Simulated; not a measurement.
# Thermal expansion of RbH

RbH (space group Fm3̄m, No. 225); a = 5.786 Å. Computed with LDA phonons from the program in the quasi-harmonic approximation.

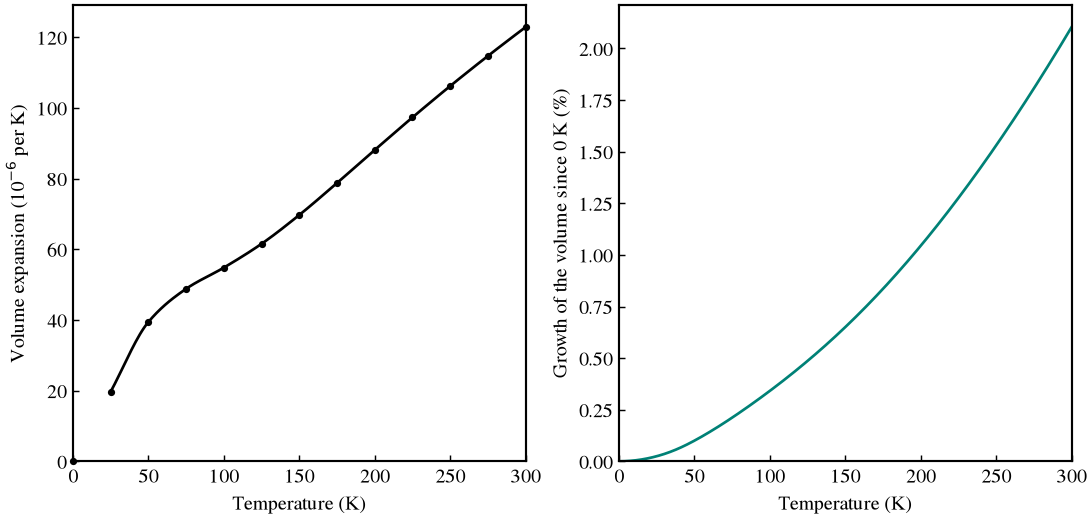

At 300 K the volume grows by 122.8 × 10⁻⁶ per kelvin, which is 40.9 × 10⁻⁶ for a length. From 0 to 300 K the volume grows by 2.10 % in all. These are quasi-harmonic values: phonons at several volumes, no other anharmonic effects.

The run (DFPT phonons, LDA, RbH, 2 atoms, k-mesh 8×8×8, cutoff 420 eV, q-mesh 4×4×4) took 2.2 min on 2 threads of Arm Neoverse V2, shared host.
